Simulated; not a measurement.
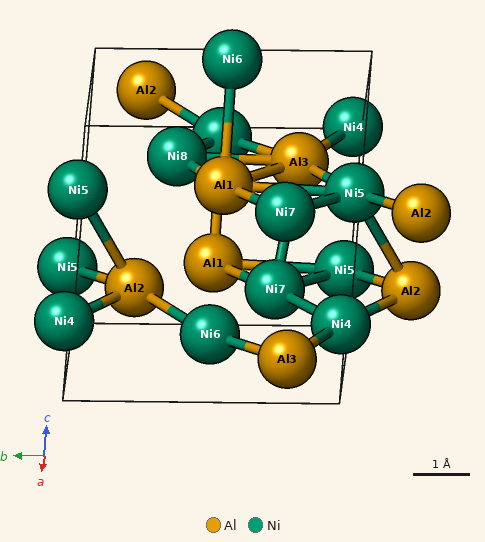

*The structure as given in the input (ball-and-stick view of the cell of the calculation, set on other vectors, seen at an oblique angle; bonded neighbours outside the cell are drawn too; atoms are numbered from 1 in the order of the input). An atom can appear more than once, as a periodic image.*

Al$_{3}$Ni$_{5}$: single-point calculation

System: Al$_{3}$Ni$_{5}$ (8 atoms in the cell).
Method: DFT PBEsol, scalar-relativistic, plane waves, PAW, no spin polarisation.

The structure derives from a Materials Project entry. It belongs to a series of runs on one base structure; here: all atoms moved at random, sigma 0.15 A a component, cell strained at random, sigma 0.06. Figures and captions count atoms from 1; the log counts them from 0 in places.

**What the program printed**
```
Engine: dft, x86_64-unknown-linux-gnu
Pseudopotentials: kind: paw
Pseudopotential: Al, paw, valence charge 3, recommended cutoff 420 eV (normal), Al.paw
Pseudopotential: Ni, paw, valence charge 18, recommended cutoff 420 eV (normal), Ni.paw
Functional definition: PBEsol
  exchange = pbesol_x
  correlation = pbesol_c
Crystal: 8 atoms, lattice volume = 81.154 Å³
Basis set: ecut = 420 eV, 1591 PW (Γ), exchange–correlation on 72×72×48 points (8 copies of the dense FFT grid, shifted against one another)
Bands: 60, of which v1, the nominal top of the filled ones, is band 50 counted from 1 (49 counted from 0)
Symmetry: 1 space group operations
Space group: P1 (ITA 1), of the structure as read, at distance tolerance 4.3e-5 Å
k-points: 324 of 640 (time reversal used)
Non-local potential: Al, projectors of the file, l = 0: 2, l = 1: 2, l = 2: 1
Non-local potential: Ni, projectors of the file, l = 0: 3, l = 1: 2, l = 2: 3, l = 3: 1
PAW form: soft (Blöchl's): semilocal exchange-correlation on the pseudo side does not see the compensation charge
PAW frozen core: Al, regenerated for the run's functional, and the local potential with it (the file was generated under x = pbe(κ = 0.804, μ = 0.2195149727645171), c = pbe(β = 0.06672455060314922))
PAW frozen core: Ni, regenerated for the run's functional, and the local potential with it (the file was generated under x = pbe(κ = 0.804, μ = 0.2195149727645171), c = pbe(β = 0.06672455060314922))
PAW one-centre angular grid: Al, 110 points (default); XC on 64 Gauss nodes
PAW one-centre angular grid: Ni, 590 points (default); XC on 64 Gauss nodes
Initial density: superposition of atomic densities (neutral atoms: chi_scale 0, normalization atom), corrected by the library's trained network
Initial wavefunctions: pseudopotential atomic-orbital guess
Functional: x = pbesol(κ = 0.804, μ = 0.12345679012345678), c = pbesol(β = 0.046)
SCF iter   1: F=—  HF=-30592.579778 eV  |F-HF|=—  |Δ(HF+E_count)|=         —  Δρ=2.02e-2  dr2=1.81e-1  ethr=1.77e-3  ⟨swp⟩=6.9  Hψ=77010  notcnv=0  defer=136
preconditioner: auto → Kerker (q_TF=auto, 2.820 Å⁻¹)  [metal: Δε(μ)=0.003 eV  Ē_g=7.705 eV  σ=0.150 eV  W_gap=0.01  n_scr=32 (ndim 8)  ℏωp=31.7 eV  f_vac=0.000  D(μ)=2.84/eV (n_scr^D=20)]
SCF iter   2: F=—  HF=-30592.550717 eV  |F-HF|=—  |Δ(HF+E_count)|=   2.91e-2  Δρ=6.28e-3  dr2=2.03e-2  ethr=1.83e-4  ⟨swp⟩=3.0  Hψ=40327  notcnv=0  defer=622
SCF iter   3: F=—  HF=-30592.547783 eV  |F-HF|=—  |Δ(HF+E_count)|=   2.93e-3  Δρ=1.78e-3  dr2=2.79e-3  ethr=2.05e-5  ⟨swp⟩=1.0  Hψ=18345  notcnv=0  defer=622
SCF iter   4: F=—  HF=-30592.547325 eV  |F-HF|=—  |Δ(HF+E_count)|=   4.57e-4  Δρ=4.54e-4  dr2=2.23e-4  ethr=2.82e-6  ⟨swp⟩=2.5  Hψ=28321  notcnv=0  defer=622
SCF iter   5: F=—  HF=-30592.547293 eV  |F-HF|=—  |Δ(HF+E_count)|=   3.25e-5  Δρ=2.24e-4  dr2=3.77e-5  ethr=2.25e-7  ⟨swp⟩=2.3  Hψ=27629  notcnv=0  defer=622
SCF iter   6: F=—  HF=-30592.547263 eV  |F-HF|=—  |Δ(HF+E_count)|=   3.01e-5  Δρ=8.11e-5  dr2=5.19e-6  ethr=3.81e-8  ⟨swp⟩=2.0  Hψ=26535  notcnv=0  defer=622
SCF iter   7: F=—  HF=-30592.547262 eV  |F-HF|=—  |Δ(HF+E_count)|=   3.42e-7  Δρ=2.69e-5  dr2=6.47e-7  ethr=5.24e-9  ⟨swp⟩=2.3  Hψ=30393  notcnv=0  defer=622
SCF iter   8: F=-30592.547262 eV  HF=-30592.547262 eV  |F-HF|=5.19e-8  |Δ(HF+E_count)|=   1.41e-7  Δρ=8.95e-6  dr2=5.92e-8  ethr=1.01e-10  ⟨swp⟩=14.3  Hψ=158830  notcnv=0
SCF 1 converged in 8 iterations: F = -30592.547262 eV  dr2 = 5.92e-8
  greatest PAW one-centre occupation: 1.004 electrons in one spin orbital (limit 2), on the Ni atom at site 7 (counted from 0), in its partial waves of l = 1
SCF converged after 8 iterations
Free energy (F): -30592.547262 eV
Harris-Foulkes:  -30592.547262 eV  (|F-HF|=5.19e-8)
Internal energy: -30592.515925 eV  (E = F + TS)
E sigma→0 (E₀):  -30592.531594 eV
Entropy (-TS):   -0.031337 eV (-3.917 meV/atom)
Fermi energy:    17.395343 eV
--- Per-component energies (eV) ---
  E_band       = -1420.326440
  E_kinetic    = 1543.168495
  E_local      = -20888.964339  (includes V_loc(G=0)·N_el)
  E_nonlocal   = 3242.506840
  E_hartree    = 9003.958690
  E_xc         = -558.907429
  E_vxc        = -657.579904  (∫ρ·V_xc dr)
  E_paw        = -9362.371513  (= ΣΔE_a)
  E_vpaw       = -2667.376686  (= ΣTr[D̂ρ^β])
  E_aug_tail   = 0.002433  (compensation charges beyond the density's cutoff)
  E_ewald      = -13572.952964
  E_core_change = 1.043861  (= ΣΔE_core)
  E_smearing   = -0.031337  (= −TS)
  E_closure    = 0.000000  (closes the sum)
  Σ components = -30592.547262   (vs F -30592.547262, Δ=0.00e0)
--- Forces (eV/Å), atoms counted from 1 ---
  atom   1  Al    -8.79605799    -4.66441180   -11.38547091
  atom   2  Al    -1.46830773     1.27855486     1.57519565
  atom   3  Al    -0.34081879     5.58158160     3.10579321
  atom   4  Ni    -1.92467501    -1.44093306    -2.46426864
  atom   5  Ni    -2.30950203     2.88430282    -0.46843076
  atom   6  Ni     3.18171406     4.61193470     5.94476773
  atom   7  Ni    -0.62879201    -3.40353185    -3.25087071
  atom   8  Ni    12.28634416    -4.84743095     6.94328682
  max |Σ_I F_I| component: 9.53e-5 eV/Å
--- Stress (GPa, compression-positive) ---
       56.661297      -7.765272      53.180681
       -7.765270      49.042343      35.643630
       53.180683      35.643626      93.088416
  P = ⅓ Tr σ = 66.2640 GPa (662.640 kbar)
--- Band table (eV; the first three rows and the last of 324) ---
  k-point 0: bands = ["-86.1442", "-85.9147", "-85.7512", "-85.7433", "-85.4100", "-47.1846", "-46.8006", "-46.7156", "-46.5679", "-46.5066", "-46.4294", "-46.4133", "-46.3429", "-46.2486", "-46.2349", "-46.2106", "-46.1986", "-46.1489", "-45.8700", "-45.8449", "5.6426", "10.1387", "10.8041", "11.4309", "12.1787", "12.2849", "12.6920", "13.1276", "13.1458", "13.3890", "13.6496", "13.8075", "13.9053", "14.1360", "14.2704", "14.6323", "14.8140", "15.3159", "15.3235", "15.4176", "15.5290", "15.6754", "15.9135", "15.9428", "16.2460", "16.4661", "16.4690", "16.8445", "17.1807", "17.5580", "17.7592", "18.7283", "19.1796", "21.8147", "22.8533", "23.4539", "23.8048", "24.0509", "25.2623", "26.4364"]
  k-point 1: bands = ["-86.1439", "-85.9146", "-85.7514", "-85.7434", "-85.4100", "-47.1847", "-46.8012", "-46.7158", "-46.5689", "-46.5076", "-46.4299", "-46.4143", "-46.3433", "-46.2479", "-46.2338", "-46.2109", "-46.1954", "-46.1501", "-45.8700", "-45.8449", "5.7869", "10.1613", "10.8933", "11.5239", "12.1755", "12.4057", "12.7547", "13.0112", "13.2013", "13.3353", "13.5845", "13.7087", "13.8649", "14.1629", "14.4440", "14.6453", "14.8360", "15.1220", "15.3341", "15.3801", "15.5368", "15.6173", "15.8662", "16.0190", "16.2247", "16.4651", "16.5286", "16.8101", "17.2385", "17.5604", "17.7697", "18.4951", "18.9777", "21.5985", "22.0996", "23.5558", "24.0201", "24.4674", "24.7858", "25.8810"]
  k-point 2: bands = ["-86.1433", "-85.9144", "-85.7519", "-85.7436", "-85.4101", "-47.1851", "-46.8030", "-46.7162", "-46.5707", "-46.5104", "-46.4314", "-46.4168", "-46.3444", "-46.2464", "-46.2314", "-46.2116", "-46.1878", "-46.1521", "-45.8701", "-45.8448", "6.2142", "10.2392", "11.1222", "11.7542", "12.1569", "12.5831", "12.7121", "12.9762", "13.1678", "13.3284", "13.5345", "13.6598", "13.8301", "14.1673", "14.5038", "14.6692", "14.8328", "14.9931", "15.2176", "15.3961", "15.4841", "15.5890", "15.8592", "16.0309", "16.2073", "16.4869", "16.5716", "16.7243", "17.0637", "17.2907", "17.6080", "18.2214", "19.5091", "20.4964", "22.1370", "22.5686", "23.0360", "23.9873", "24.7034", "25.4408"]
  k-point 323: bands = ["-86.1416", "-85.9138", "-85.7530", "-85.7442", "-85.4102", "-47.1859", "-46.8091", "-46.7163", "-46.5706", "-46.5189", "-46.4342", "-46.4190", "-46.3421", "-46.2470", "-46.2212", "-46.2102", "-46.1845", "-46.1508", "-45.8735", "-45.8482", "9.6061", "10.0193", "10.7389", "10.9700", "11.8573", "12.4355", "12.8130", "13.0803", "13.3203", "13.3831", "13.5298", "13.8358", "13.9380", "14.0556", "14.1253", "14.2591", "14.5048", "14.8133", "14.8859", "15.2099", "15.4344", "15.6974", "15.7854", "15.9525", "16.0200", "16.0855", "16.2010", "16.3870", "16.6440", "16.8758", "17.0794", "17.8586", "18.5576", "21.9273", "22.2759", "23.1313", "24.2077", "24.4532", "24.9303", "25.4610"]
```

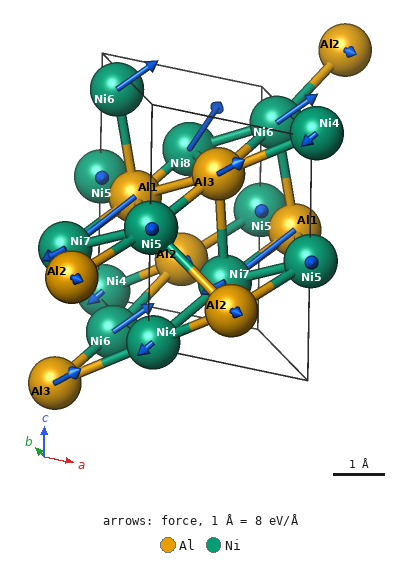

*Forces on the atoms as blue arrows (ball-and-stick view of the cell of the calculation, set on other vectors, seen slightly off an axis; bonded neighbours outside the cell are drawn too; atoms are numbered from 1 in the order of the input).*

The largest act on Al1 (15.12 eV/Å); Ni8 (14.92 eV/Å); Ni6 (8.17 eV/Å); Al3 (6.40 eV/Å), among others. The geometry is not a stationary point of this energy.

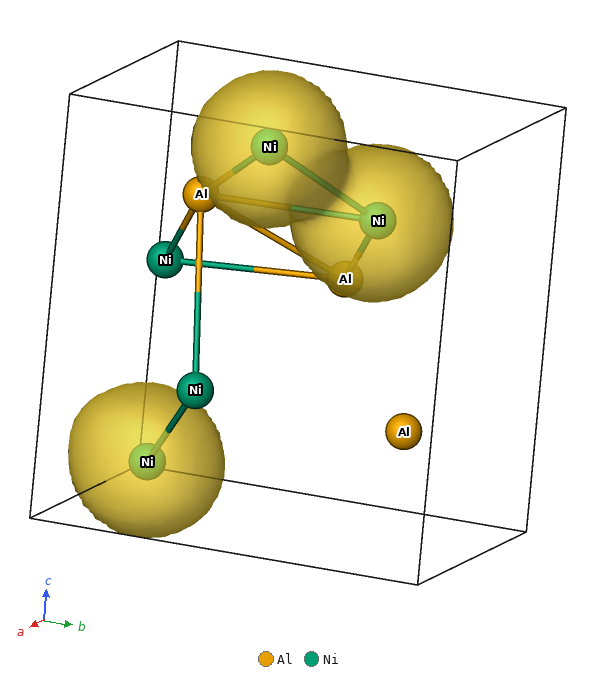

*Isosurface of the valence charge density (pseudo) at 0.6 e/Å³ (yellow), seen slightly off an axis. Sticks mark near contacts. The outline is the cell set on symmetry axes.*

At this value the density breaks into separate islands; it holds about 80 % of the electrons treated as valence (semicore included). It is pinched off along the Al–Al (2.13 Å) contacts. On the grid the lowest density along these lines, outside the cores, is 0.97 e/Å³ (Al–Ni, 1.66 Å), 0.91 e/Å³ (Ni–Ni, 1.94 Å), 0.42 e/Å³ (Al–Al, 2.13 Å) and 0.7 e/Å³ (Ni–Ni, 2.09 Å). The fields are those of the smooth PAW valence density.

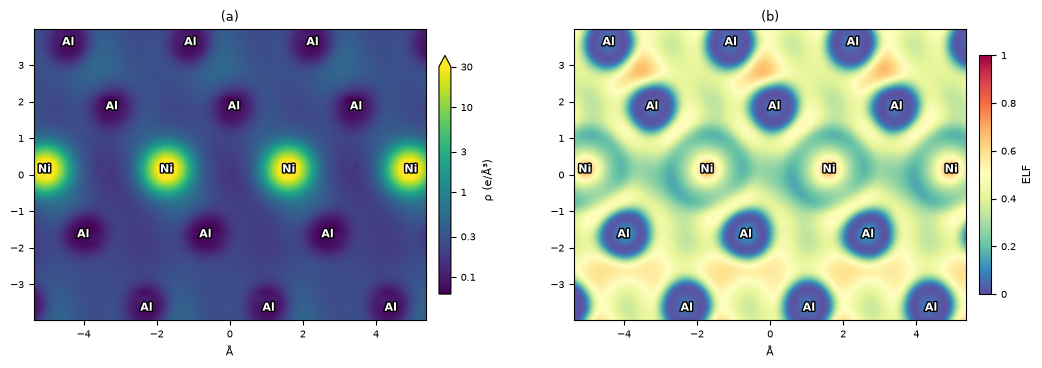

*(a) valence pseudo-density; (b) ELF on the (011) plane of the conventional cell.*

Atoms in the plane: Al and Ni. Al–Al (2.13 Å): ρ is about 0.44 e/Å³ halfway, a local maximum along the line; the ELF peaks at about 0.60 between the atoms. Away from the nuclei the density in this plane falls to 0.16 e/Å³ at its lowest. The strong features right at Ni lie inside the PAW spheres (semicore, d or f shells) and say nothing about bonding.

The run was set up as follows.

**Input**
```yaml
crystal:
  lattice:
    - [3.3754821235, -3.660995124, -0.0061237955]
    - [3.3987746799, 3.6817728663, -0.5781510417]
    - [-0.3300167392, -0.2882150796, 3.3138121766]
  atoms:
    - { symbol: Al, position: [0.495637073, 0.5241904261, 0.0601810598] }
    - { symbol: Al, position: [0.7827836779, 0.2584314335, 0.4473852696] }
    - { symbol: Al, position: [0.2235608979, 0.7349874682, 0.4920320588] }
    - { symbol: Ni, position: [0.0320655665, 0.0187287981, 0.0408299073] }
    - { symbol: Ni, position: [0.0222259153, 0.4895772445, 0.0129886441] }
    - { symbol: Ni, position: [0.5033137794, -0.0524065592, -0.0615076246] }
    - { symbol: Ni, position: [0.2732969004, 0.2890238954, 0.5589465589] }
    - { symbol: Ni, position: [0.6671161895, 0.7374672935, 0.449144126] }
basis:
  ecutwfc: 420
kpoints:
  mp_grid: { grid: [8, 8, 10] }
hamiltonian:
  xc: pbesol
scf:
  occupations: { method: gaussian, width: 0.15 }
output:
  forces: true
  stress: true
  eigenvalues: true
  write_density: true
  write_potential: true
  elf: true
  volumetric_format: npy
```

Launched with:
```bash
dft run input.yaml --threads 2 --pin off --max-ram 5120MiB --backend cpu --events-out ev --progress --plain --runs-dir out
```

**Key numbers**

```csv
quantity,value
outcome,converged
space group (tolerance 0.01 Å),P1 (1)
electrons treated,99
free energy,−30592.5473 eV
Fermi energy,17.395 eV
gap on the k-point mesh,none (metallic)
pressure,66.26 GPa
largest force (length of the vector),15.125 eV/Å
hardware,"2 threads of Intel Xeon @ 2.50GHz (Skylake/Cascade Lake), 192 GiB of memory available, shared host"
wall time,2.2 min (CPU time 4.3 min)
peak memory,1.3 GiB
```

**Notes**

The run has no spin polarisation, so a magnetic state may lie lower.
